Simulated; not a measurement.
## Run report: Ti, elastic-constant calculation

Ti (Fm-3m, 1 atom in the cell), computed with DFT PBEsol, scalar-relativistic, plane waves, PAW, no spin polarisation.

The structure derives from an entry of the Crystallography Open Database. It belongs to a series of runs on one base structure; here: elastic constants, atoms relaxed. Figures and captions count atoms from 1; the log counts them from 0 in places.

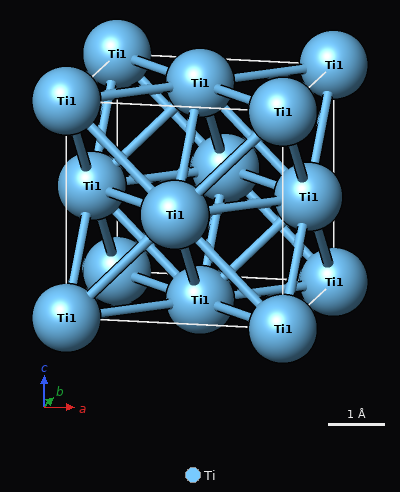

**Figure 1.** The structure as given in the input (ball-and-stick view of the cell 4 times as large as that of the calculation, set on its symmetry axes, seen slightly off an axis; atoms are numbered from 1 in the order of the input). Near neighbours in the crystal (not all of them lie inside the picture): Ti has 12 Ti at 2.83 Å.

Results in brief:

| quantity | value |
| --- | --- |
| outcome | converged |
| space group (tolerance 0.01 Å) | Fm-3m (225) |
| electrons treated | 12 |
| free energy | −2473.8910 eV |
| Fermi energy | 14.378 eV |
| gap on the k-point mesh | none (metallic) |
| pressure | 5.01 GPa |
| bulk modulus (Hill) | 129.3 GPa |
| shear modulus (Hill) | 29.8 GPa |
| largest force (length of the vector) | under 0.001 eV/Å |
| elastic stability | stable |
| hardware | 1 thread of AMD EPYC (Zen 3), 64 GiB of memory available, shared host |
| wall time | 2.2 min |
| peak memory | 0.55 GiB |

Notes:

Results for this metal are sensitive to the k-point mesh. The cell is under a pressure of 5.0 GPa at this level, so it is not at its equilibrium volume.

Input file:
```yaml
crystal:
  lattice:
    - [0.0, 2.0039801707, 2.0039801707]
    - [2.0039801707, 0.0, 2.0039801707]
    - [2.0039801707, 2.0039801707, 0.0]
  atoms:
    - { symbol: Ti, position: [0.0, 0.0, 0.0] }
basis:
  ecutwfc: 420
kpoints:
  mp_grid: { grid: [20, 20, 20] }
hamiltonian:
  xc: pbesol
scf:
  occupations: { method: fermi_dirac, width: 0.15 }
output:
  forces: true
  stress: true
  eigenvalues: true
elastic:
  mode: relaxed_ion
  amplitude: 0.005
```

Command:
```bash
dft run input.yaml --threads 1 --pin off --max-ram 3072MiB --backend cpu --events-out ev --progress --plain --runs-dir out
```

The program's output:
```
band count auto-derived: 11 (N_el = 12.0; filled up to band 6; 10 by the electrons, moments and atoms)
Engine: dft, x86_64-unknown-linux-gnu
Pseudopotentials: kind: paw
Pseudopotential: Ti, paw, valence charge 12, recommended cutoff 420 eV (normal), Ti.paw
Functional definition: PBEsol
  exchange = pbesol_x
  correlation = pbesol_c
Crystal: 1 atoms, lattice volume = 16.096 Å³
Basis set: ecut = 420 eV, 331 PW (Γ), exchange–correlation on 40×40×40 points (8 copies of the dense FFT grid, shifted against one another)
Bands: 11, of which v1, the nominal top of the filled ones, is band 6 counted from 1 (5 counted from 0)
Symmetry: 48 space group operations
Space group: Fm-3m (ITA 225), of the structure as read, at distance tolerance 2.5e-5 Å
k-points: 256 of 8000
Non-local potential: Ti, projectors of the file, l = 0: 3, l = 1: 2, l = 2: 3, l = 3: 1
PAW form: soft (Blöchl's): semilocal exchange-correlation on the pseudo side does not see the compensation charge
PAW frozen core: Ti, regenerated for the run's functional, and the local potential with it (the file was generated under x = pbe(κ = 0.804, μ = 0.2195149727645171), c = pbe(β = 0.06672455060314922))
PAW one-centre angular grid: Ti, 590 points (default); XC on 64 Gauss nodes
Initial density: superposition of atomic densities (neutral atoms: chi_scale 0, normalization atom), corrected by the library's trained network
Initial wavefunctions: pseudopotential atomic-orbital guess
Functional: x = pbesol(κ = 0.804, μ = 0.12345679012345678), c = pbesol(β = 0.046)
SCF iter   1: F=—  HF=-2473.892399 eV  |F-HF|=—  |Δ(HF+E_count)|=         —  Δρ=6.41e-3  dr2=4.23e-3  ethr=1.77e-3  ⟨swp⟩=4.5  Hψ=14408  notcnv=0
preconditioner: auto → none  [metal: Δε(μ)=0.009 eV  Ē_g=6.210 eV  σ=0.150 eV  W_gap=0.01  n_scr=0 (ndim 8)  ℏωp=18.5 eV  f_vac=0.000  D(μ)=1.55/eV (n_scr^D=14)]
SCF iter   2: F=—  HF=-2473.891008 eV  |F-HF|=—  |Δ(HF+E_count)|=   1.39e-3  Δρ=2.09e-3  dr2=2.98e-4  ethr=3.52e-5  ⟨swp⟩=2.6  Hψ=6572  notcnv=0
SCF iter   3: F=—  HF=-2473.890970 eV  |F-HF|=—  |Δ(HF+E_count)|=   3.80e-5  Δρ=1.10e-3  dr2=4.68e-5  ethr=2.48e-6  ⟨swp⟩=2.8  Hψ=4532  notcnv=0
SCF iter   4: F=—  HF=-2473.890987 eV  |F-HF|=—  |Δ(HF+E_count)|=   1.75e-5  Δρ=1.57e-4  dr2=9.91e-7  ethr=3.90e-7  ⟨swp⟩=1.0  Hψ=2816  notcnv=0
SCF iter   5: F=—  HF=-2473.890990 eV  |F-HF|=—  |Δ(HF+E_count)|=   2.79e-6  Δρ=1.22e-5  dr2=7.92e-9  ethr=8.26e-9  ⟨swp⟩=1.0  Hψ=2816  notcnv=0
SCF iter   6: F=—  HF=-2473.890990 eV  |F-HF|=—  |Δ(HF+E_count)|=   2.25e-9  Δρ=6.59e-7  dr2=2.88e-11  ethr=6.60e-11  ⟨swp⟩=1.9  Hψ=3189  notcnv=0
SCF iter   7: F=—  HF=-2473.890990 eV  |F-HF|=—  |Δ(HF+E_count)|=  1.41e-11  Δρ=6.71e-8  dr2=1.99e-13  ethr=2.40e-13 (applied; sched 1.00e-12)  ⟨swp⟩=2.4  Hψ=4147  notcnv=0
SCF iter   8: F=-2473.890990 eV  HF=-2473.890990 eV  |F-HF|=9.09e-13  |Δ(HF+E_count)|=  9.09e-13  Δρ=5.71e-9  dr2=4.07e-15  ethr=1.00e-12  ⟨swp⟩=3.3  Hψ=7203  notcnv=0
SCF 1 converged in 8 iterations: F = -2473.890990 eV  dr2 = 4.07e-15
  greatest PAW one-centre occupation: 0.999 electrons in one spin orbital (limit 2), on the Ti atom at site 0 (counted from 0), in its partial waves of l = 0
Crystal: 1 atoms, lattice volume = 15.935 Å³
Symmetry: 16 space group operations
k-points: 641 of 8000
Initial density: handed on by an earlier stage of this run
Initial wavefunctions: those handed on with the density
iter 1 solved again at ethr=2.62e-7 eV; its pass at ethr=3.10e-3 eV (dr2=3.14e-5 eV) is discarded
SCF iter   1: F=—  HF=-2473.885245 eV  |F-HF|=—  |Δ(HF+E_count)|=         —  Δρ=4.55e-4  dr2=2.54e-5  ethr=2.62e-7  ⟨swp⟩=2.0  Hψ=48600  notcnv=0
preconditioner: auto → none  [metal: Δε(μ)=0.007 eV  Ē_g=6.244 eV  σ=0.150 eV  W_gap=0.01  n_scr=0 (ndim 8)  ℏωp=18.6 eV  f_vac=0.000  D(μ)=1.54/eV (n_scr^D=14)]
SCF iter   2: F=—  HF=-2473.885248 eV  |F-HF|=—  |Δ(HF+E_count)|=   3.84e-6  Δρ=2.31e-4  dr2=4.22e-6  ethr=2.11e-7  ⟨swp⟩=2.4  Hψ=9207  notcnv=0
SCF iter   3: F=—  HF=-2473.885249 eV  |F-HF|=—  |Δ(HF+E_count)|=   3.95e-7  Δρ=8.21e-5  dr2=5.09e-7  ethr=3.51e-8  ⟨swp⟩=2.8  Hψ=10527  notcnv=0
SCF iter   4: F=—  HF=-2473.885249 eV  |F-HF|=—  |Δ(HF+E_count)|=   5.45e-7  Δρ=9.39e-6  dr2=1.18e-8  ethr=4.24e-9  ⟨swp⟩=2.1  Hψ=8600  notcnv=0
SCF iter   5: F=—  HF=-2473.885249 eV  |F-HF|=—  |Δ(HF+E_count)|=   1.24e-9  Δρ=9.10e-7  dr2=1.06e-10  ethr=9.85e-11  ⟨swp⟩=2.0  Hψ=8161  notcnv=0
SCF iter   6: F=—  HF=-2473.885249 eV  |F-HF|=—  |Δ(HF+E_count)|=  2.32e-11  Δρ=8.01e-8  dr2=3.10e-13  ethr=8.81e-13 (applied; sched 1.00e-12)  ⟨swp⟩=2.4  Hψ=9889  notcnv=0
SCF iter   7: F=-2473.885249 eV  HF=-2473.885249 eV  |F-HF|=1.36e-12  |Δ(HF+E_count)|=  9.09e-13  Δρ=4.27e-9  dr2=1.05e-15  ethr=1.00e-12  ⟨swp⟩=3.3  Hψ=18088  notcnv=0
SCF 2 converged in 7 iterations: F = -2473.885249 eV  dr2 = 1.05e-15
Crystal: 1 atoms, lattice volume = 16.257 Å³
iter 1 solved again at ethr=3.55e-9 eV; its pass at ethr=3.10e-3 eV (dr2=4.26e-7 eV) is discarded
SCF iter   1: F=—  HF=-2473.895327 eV  |F-HF|=—  |Δ(HF+E_count)|=         —  Δρ=2.77e-4  dr2=4.28e-7  ethr=3.55e-9  ⟨swp⟩=2.2  Hψ=44979  notcnv=0
preconditioner: auto → none  [metal: Δε(μ)=0.009 eV  Ē_g=6.124 eV  σ=0.150 eV  W_gap=0.01  n_scr=0 (ndim 8)  ℏωp=18.4 eV  f_vac=0.000  D(μ)=1.58/eV (n_scr^D=14)]
SCF iter   2: F=—  HF=-2473.895323 eV  |F-HF|=—  |Δ(HF+E_count)|=   3.35e-6  Δρ=1.38e-4  dr2=8.59e-8  ethr=3.55e-9  ⟨swp⟩=1.6  Hψ=7710  notcnv=0
SCF iter   3: F=—  HF=-2473.895322 eV  |F-HF|=—  |Δ(HF+E_count)|=   1.18e-6  Δρ=2.95e-5  dr2=2.22e-8  ethr=7.16e-10  ⟨swp⟩=2.6  Hψ=10499  notcnv=0
SCF iter   4: F=—  HF=-2473.895322 eV  |F-HF|=—  |Δ(HF+E_count)|=   5.48e-8  Δρ=1.49e-6  dr2=2.78e-11  ethr=1.85e-10  ⟨swp⟩=2.9  Hψ=10988  notcnv=0
SCF iter   5: F=—  HF=-2473.895322 eV  |F-HF|=—  |Δ(HF+E_count)|=  1.37e-10  Δρ=1.45e-7  dr2=5.56e-13  ethr=2.31e-13 (applied; sched 1.00e-12)  ⟨swp⟩=1.6  Hψ=7589  notcnv=0
SCF iter   6: F=-2473.895322 eV  HF=-2473.895322 eV  |F-HF|=0.00e0  |Δ(HF+E_count)|=  1.82e-12  Δρ=7.95e-9  dr2=5.21e-15  ethr=1.00e-12  ⟨swp⟩=3.7  Hψ=18634  notcnv=0
SCF 3 converged in 6 iterations: F = -2473.895322 eV  dr2 = 5.21e-15
Crystal: 1 atoms, lattice volume = 16.176 Å³
SCF iter   1: F=—  HF=-2473.893329 eV  |F-HF|=—  |Δ(HF+E_count)|=         —  Δρ=1.01e-4  dr2=3.38e-8  ethr=1.00e-12  ⟨swp⟩=8.6  Hψ=53442  notcnv=0
preconditioner: auto → none  [metal: Δε(μ)=0.012 eV  Ē_g=6.154 eV  σ=0.150 eV  W_gap=0.02  n_scr=0 (ndim 8)  ℏωp=18.5 eV  f_vac=0.000  D(μ)=1.57/eV (n_scr^D=14)]
SCF iter   2: F=—  HF=-2473.893329 eV  |F-HF|=—  |Δ(HF+E_count)|=   5.34e-7  Δρ=5.04e-5  dr2=8.46e-9  ethr=1.00e-12  ⟨swp⟩=2.3  Hψ=16063  notcnv=0
SCF iter   3: F=—  HF=-2473.893329 eV  |F-HF|=—  |Δ(HF+E_count)|=   1.78e-7  Δρ=3.06e-7  dr2=1.25e-11  ethr=1.00e-12  ⟨swp⟩=2.0  Hψ=10513  notcnv=0
SCF iter   4: F=—  HF=-2473.893329 eV  |F-HF|=—  |Δ(HF+E_count)|=  5.00e-12  Δρ=6.46e-8  dr2=5.29e-13  ethr=1.04e-13 (applied; sched 1.00e-12)  ⟨swp⟩=2.4  Hψ=10790  notcnv=0
SCF iter   5: F=-2473.893329 eV  HF=-2473.893329 eV  |F-HF|=9.09e-13  |Δ(HF+E_count)|=    0.00e0  Δρ=2.12e-8  dr2=3.66e-14  ethr=1.00e-12  ⟨swp⟩=3.7  Hψ=18566  notcnv=0
SCF 4 converged in 5 iterations: F = -2473.893329 eV  dr2 = 3.66e-14
Crystal: 1 atoms, lattice volume = 16.015 Å³
SCF iter   1: F=—  HF=-2473.888299 eV  |F-HF|=—  |Δ(HF+E_count)|=         —  Δρ=2.99e-7  dr2=3.53e-12  ethr=1.00e-12  ⟨swp⟩=8.8  Hψ=54250  notcnv=0
preconditioner: auto → none  [metal: Δε(μ)=0.009 eV  Ē_g=6.213 eV  σ=0.150 eV  W_gap=0.02  n_scr=0 (ndim 8)  ℏωp=18.6 eV  f_vac=0.000  D(μ)=1.55/eV (n_scr^D=14)]
SCF iter   2: F=—  HF=-2473.888299 eV  |F-HF|=—  |Δ(HF+E_count)|=  9.09e-13  Δρ=1.45e-7  dr2=6.47e-13  ethr=2.94e-14 (applied; sched 1.00e-12)  ⟨swp⟩=1.3  Hψ=13212  notcnv=0
SCF iter   3: F=—  HF=-2473.888299 eV  |F-HF|=—  |Δ(HF+E_count)|=  9.09e-13  Δρ=3.90e-8  dr2=1.56e-13  ethr=5.39e-15 (applied; sched 1.00e-12)  ⟨swp⟩=2.7  Hψ=11082  notcnv=0
SCF iter   4: F=-2473.888299 eV  HF=-2473.888299 eV  |F-HF|=0.00e0  |Δ(HF+E_count)|=  4.55e-13  Δρ=4.02e-9  dr2=7.19e-16  ethr=1.00e-12  ⟨swp⟩=3.5  Hψ=18348  notcnv=0
SCF 5 converged in 4 iterations: F = -2473.888299 eV  dr2 = 7.19e-16
Crystal: 1 atoms, lattice volume = 16.095 Å³
Symmetry: 8 space group operations
k-points: 1166 of 8000
iter 1 solved again at ethr=2.19e-7 eV; its pass at ethr=3.10e-3 eV (dr2=2.63e-5 eV) is discarded
SCF iter   1: F=—  HF=-2473.890660 eV  |F-HF|=—  |Δ(HF+E_count)|=         —  Δρ=5.37e-4  dr2=3.49e-5  ethr=2.19e-7  ⟨swp⟩=2.0  Hψ=88032  notcnv=0
preconditioner: auto → none  [metal: Δε(μ)=0.004 eV  Ē_g=6.183 eV  σ=0.150 eV  W_gap=0.01  n_scr=0 (ndim 8)  ℏωp=18.5 eV  f_vac=0.000  D(μ)=1.56/eV (n_scr^D=14)]
SCF iter   2: F=—  HF=-2473.890651 eV  |F-HF|=—  |Δ(HF+E_count)|=   9.01e-6  Δρ=1.81e-4  dr2=2.30e-6  ethr=2.19e-7  ⟨swp⟩=1.3  Hψ=13465  notcnv=0
SCF iter   3: F=—  HF=-2473.890650 eV  |F-HF|=—  |Δ(HF+E_count)|=   1.26e-6  Δρ=4.81e-5  dr2=6.67e-8  ethr=1.91e-8  ⟨swp⟩=1.3  Hψ=13459  notcnv=0
SCF iter   4: F=—  HF=-2473.890650 eV  |F-HF|=—  |Δ(HF+E_count)|=   8.52e-8  Δρ=1.05e-5  dr2=1.38e-8  ethr=5.56e-10  ⟨swp⟩=2.7  Hψ=19251  notcnv=0
SCF iter   5: F=—  HF=-2473.890650 eV  |F-HF|=—  |Δ(HF+E_count)|=   4.64e-9  Δρ=2.13e-6  dr2=2.33e-10  ethr=1.15e-10  ⟨swp⟩=2.7  Hψ=21026  notcnv=0
SCF iter   6: F=—  HF=-2473.890650 eV  |F-HF|=—  |Δ(HF+E_count)|=  8.96e-11  Δρ=1.31e-7  dr2=1.19e-12  ethr=1.94e-12  ⟨swp⟩=1.7  Hψ=15928  notcnv=0
SCF iter   7: F=-2473.890650 eV  HF=-2473.890650 eV  |F-HF|=1.36e-12  |Δ(HF+E_count)|=  9.09e-13  Δρ=6.76e-9  dr2=1.70e-15  ethr=1.00e-12  ⟨swp⟩=3.9  Hψ=35369  notcnv=0
SCF 6 converged in 7 iterations: F = -2473.890650 eV  dr2 = 1.70e-15
iter 1 solved again at ethr=2.28e-9 eV; its pass at ethr=3.10e-3 eV (dr2=2.73e-7 eV) is discarded
SCF iter   1: F=—  HF=-2473.890653 eV  |F-HF|=—  |Δ(HF+E_count)|=         —  Δρ=2.14e-4  dr2=2.70e-7  ethr=2.28e-9  ⟨swp⟩=2.4  Hψ=82353  notcnv=0
preconditioner: auto → none  [metal: Δε(μ)=0.003 eV  Ē_g=6.183 eV  σ=0.150 eV  W_gap=0.00  n_scr=0 (ndim 8)  ℏωp=18.5 eV  f_vac=0.000  D(μ)=1.56/eV (n_scr^D=14)]
SCF iter   2: F=—  HF=-2473.890651 eV  |F-HF|=—  |Δ(HF+E_count)|=   2.22e-6  Δρ=1.07e-4  dr2=4.58e-8  ethr=2.25e-9  ⟨swp⟩=2.1  Hψ=15889  notcnv=0
SCF iter   3: F=—  HF=-2473.890650 eV  |F-HF|=—  |Δ(HF+E_count)|=   8.17e-7  Δρ=3.33e-5  dr2=1.04e-8  ethr=3.81e-10  ⟨swp⟩=2.7  Hψ=19940  notcnv=0
SCF iter   4: F=—  HF=-2473.890650 eV  |F-HF|=—  |Δ(HF+E_count)|=   8.66e-8  Δρ=1.36e-6  dr2=1.78e-11  ethr=8.67e-11  ⟨swp⟩=2.3  Hψ=16790  notcnv=0
SCF iter   5: F=—  HF=-2473.890650 eV  |F-HF|=—  |Δ(HF+E_count)|=  1.38e-10  Δρ=7.34e-8  dr2=1.93e-13  ethr=1.49e-13 (applied; sched 1.00e-12)  ⟨swp⟩=2.2  Hψ=19566  notcnv=0
SCF iter   6: F=-2473.890650 eV  HF=-2473.890650 eV  |F-HF|=0.00e0  |Δ(HF+E_count)|=    0.00e0  Δρ=6.08e-9  dr2=2.78e-15  ethr=1.00e-12  ⟨swp⟩=3.5  Hψ=33308  notcnv=0
SCF 7 converged in 6 iterations: F = -2473.890650 eV  dr2 = 2.78e-15
SCF iter   1: F=—  HF=-2473.890905 eV  |F-HF|=—  |Δ(HF+E_count)|=         —  Δρ=7.43e-5  dr2=1.83e-8  ethr=1.00e-12  ⟨swp⟩=8.7  Hψ=93424  notcnv=0
preconditioner: auto → none  [metal: Δε(μ)=0.008 eV  Ē_g=6.183 eV  σ=0.150 eV  W_gap=0.01  n_scr=0 (ndim 8)  ℏωp=18.5 eV  f_vac=0.000  D(μ)=1.56/eV (n_scr^D=14)]
SCF iter   2: F=—  HF=-2473.890905 eV  |F-HF|=—  |Δ(HF+E_count)|=   1.86e-7  Δρ=3.72e-5  dr2=4.57e-9  ethr=1.00e-12  ⟨swp⟩=2.8  Hψ=29301  notcnv=0
SCF iter   3: F=—  HF=-2473.890905 eV  |F-HF|=—  |Δ(HF+E_count)|=   6.21e-8  Δρ=2.77e-7  dr2=1.03e-11  ethr=1.00e-12  ⟨swp⟩=2.2  Hψ=19364  notcnv=0
SCF iter   4: F=—  HF=-2473.890905 eV  |F-HF|=—  |Δ(HF+E_count)|=  3.64e-12  Δρ=4.33e-8  dr2=1.89e-13  ethr=8.62e-14 (applied; sched 1.00e-12)  ⟨swp⟩=2.4  Hψ=19368  notcnv=0
SCF iter   5: F=-2473.890905 eV  HF=-2473.890905 eV  |F-HF|=0.00e0  |Δ(HF+E_count)|=    0.00e0  Δρ=1.49e-8  dr2=1.33e-14  ethr=1.00e-12  ⟨swp⟩=3.3  Hψ=32704  notcnv=0
SCF 8 converged in 5 iterations: F = -2473.890905 eV  dr2 = 1.33e-14
SCF iter   1: F=—  HF=-2473.890905 eV  |F-HF|=—  |Δ(HF+E_count)|=         —  Δρ=7.43e-5  dr2=1.83e-8  ethr=1.00e-12  ⟨swp⟩=8.6  Hψ=94625  notcnv=0
SCF iter   2: F=—  HF=-2473.890905 eV  |F-HF|=—  |Δ(HF+E_count)|=   1.86e-7  Δρ=3.72e-5  dr2=4.57e-9  ethr=1.00e-12  ⟨swp⟩=2.7  Hψ=29276  notcnv=0
SCF iter   3: F=—  HF=-2473.890905 eV  |F-HF|=—  |Δ(HF+E_count)|=   6.21e-8  Δρ=2.80e-7  dr2=1.06e-11  ethr=1.00e-12  ⟨swp⟩=2.2  Hψ=19382  notcnv=0
SCF iter   4: F=—  HF=-2473.890905 eV  |F-HF|=—  |Δ(HF+E_count)|=  3.64e-12  Δρ=4.31e-8  dr2=1.87e-13  ethr=8.80e-14 (applied; sched 1.00e-12)  ⟨swp⟩=2.4  Hψ=19379  notcnv=0
SCF iter   5: F=-2473.890905 eV  HF=-2473.890905 eV  |F-HF|=4.55e-13  |Δ(HF+E_count)|=  1.36e-12  Δρ=1.48e-8  dr2=1.31e-14  ethr=1.00e-12  ⟨swp⟩=3.3  Hψ=32689  notcnv=0
SCF 9 converged in 5 iterations: F = -2473.890905 eV  dr2 = 1.31e-14
SCF converged after 8 iterations
Free energy (F): -2473.890990 eV
Harris-Foulkes:  -2473.890990 eV  (|F-HF|=9.09e-13)
Internal energy: -2473.776137 eV  (E = F + TS)
E sigma→0 (E₀):  -2473.833563 eV
Entropy (-TS):   -0.114853 eV (-114.853 meV/atom)
Fermi energy:    14.378312 eV
--- Per-component energies (eV) ---
  E_band       = -141.515871
  E_kinetic    = 274.382390
  E_local      = -771.493985  (includes V_loc(G=0)·N_el)
  E_nonlocal   = 9.683324
  E_hartree    = 319.633262
  E_xc         = -97.270112
  E_vxc        = -122.268225  (∫ρ·V_xc dr)
  E_paw        = -1022.843783  (= ΣΔE_a)
  E_vpaw       = -171.086017  (= ΣTr[D̂ρ^β])
  E_aug_tail   = 0.000120  (compensation charges beyond the density's cutoff)
  E_ewald      = -1186.006737
  E_core_change = 0.139384  (= ΣΔE_core)
  E_smearing   = -0.114853  (= −TS)
  E_closure    = 0.000000  (closes the sum)
  Σ components = -2473.890990   (vs F -2473.890990, Δ=0.00e0)
--- Forces (eV/Å), atoms counted from 1 ---
  atom   1  Ti    -0.00000000    -0.00000000    -0.00000000
  max |Σ_I F_I| component: 1.19e-31 eV/Å
--- Stress (GPa, compression-positive) ---
        5.005389      -0.000000      -0.000000
        0.000000       5.005389      -0.000000
       -0.000000       0.000000       5.005389
  P = ⅓ Tr σ = 5.0054 GPa (50.054 kbar)
--- Band table (eV; the first three rows and the last of 256) ---
  k-point 0: bands = ["-41.9169", "-17.7891", "-17.7891", "-17.7891", "8.1400", "15.3088", "15.3088", "15.3088", "17.1210", "17.1210", "30.0588"]
  k-point 1: bands = ["-41.9128", "-17.8115", "-17.7919", "-17.7919", "8.2272", "15.2519", "15.3419", "15.3419", "17.0984", "17.0984", "30.1466"]
  k-point 2: bands = ["-41.9008", "-17.8760", "-17.7998", "-17.7998", "8.4836", "15.0947", "15.4308", "15.4308", "17.0442", "17.0442", "30.3522"]
  k-point 255: bands = ["-41.6895", "-18.3505", "-18.3505", "-18.1071", "12.6663", "13.9742", "13.9742", "16.6913", "18.6616", "23.4745", "23.4745"]
--- Elastic constants: 2 strain directions × 4 members + reference (group order 48) ---
  dense FFT box of the reference and of every strained cell: 20×20×20
  strains applied: 11, 23; error gains: componentwise 1.00 (the most a stress slope's error grows in a printed constant), spectral 1.73 (1 for all six strains in a standard setting)
  C = ∂σ_k/∂η_j (tension-positive GPa; Voigt order 11 22 33 23 13 12):
       140.212    123.885    123.885      0.000     -0.000      0.000
       123.885    140.212    123.885     -0.000      0.000     -0.000
       123.885    123.885    140.212      0.000     -0.000      0.000
        -0.000     -0.000     -0.000     65.281      0.000     -0.000
        -0.000      0.000      0.000     -0.000     65.281      0.000
         0.000     -0.000      0.000     -0.000      0.000     65.281
  reference stress σ⁰ (GPa):     -5.005     -5.005     -5.005     -0.000      0.000      0.000
  C* (energy form; C + prestress term) asymmetry max|C*_kj − C*_jk| = 8.527e-14 GPa — a small one proves nothing (zero by symmetry where the batch's group is 432, −43m or m−3m); a large one is finite-difference/SCF noise where every solve meets its electron count
  moduli (Voigt/Reuss/Hill, GPa): K = 129.33/129.33/129.33   G = 42.43/17.19/29.81   E = 83.05   ν = 0.393
  mechanically stable: yes (min eigenvalue of sym C = 16.33 GPa)
  strain η (Voigt 11):  stress-route row diagonal C_11 = 140.21 GPa, energy-path curvature d²(F+E_count+ΔE)/dδ²/Ω₀ = 140.18 GPa
    cells at ±δ against ±2δ: C11 140.22 and 140.25 GPa, apart by 0.02 % of the column's largest entry
         δ    σ_11 (GPa)             F (eV)   n_scf  n_hpsi   n_pw
    -1.000e-2      -6.4334       -2473.8852493       7  120838    331   relax 0 steps, max|allowed force component| 0.00e0 eV/Å
    -5.000e-3      -5.7129       -2473.8882992       4  104664    331   relax 0 steps, max|allowed force component| 0.00e0 eV/Å
     5.000e-3      -4.3107       -2473.8933287       5  117120    332   relax 0 steps, max|allowed force component| 0.00e0 eV/Å
     1.000e-2      -3.6284       -2473.8953219       6  108165    332   relax 0 steps, max|allowed force component| 0.00e0 eV/Å
  strain η (Voigt 23):  stress-route row diagonal C_44 = 65.28 GPa, energy-path curvature d²(F+E_count+ΔE)/dδ²/Ω₀ = 67.77 GPa
    cells at ±δ against ±2δ: C44 65.27 and 65.22 GPa, apart by 0.07 % of the column's largest entry
         δ    σ_23 (GPa)             F (eV)   n_scf  n_hpsi   n_pw
    -1.000e-2      -0.6522       -2473.8906496       7  220652    331   relax 0 steps, max|allowed force component| 0.00e0 eV/Å
    -5.000e-3      -0.3263       -2473.8909048       5  209473    331   relax 0 steps, max|allowed force component| 0.00e0 eV/Å
     5.000e-3       0.3263       -2473.8909048       5  208287    331   relax 0 steps, max|allowed force component| 0.00e0 eV/Å
     1.000e-2       0.6522       -2473.8906496       6  201964    331   relax 0 steps, max|allowed force component| 0.00e0 eV/Å
```

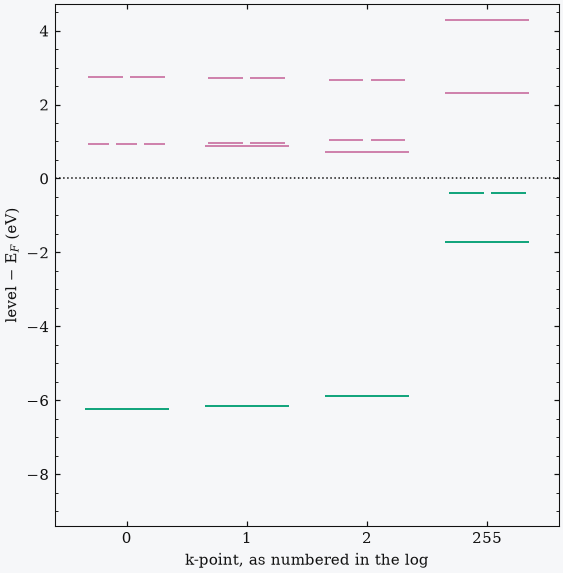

**Figure 2.** Kohn–Sham levels near the Fermi level (dotted) at the few k-points that the log prints; levels within 0.02 eV of each other stand side by side. The system is metallic on the full mesh.
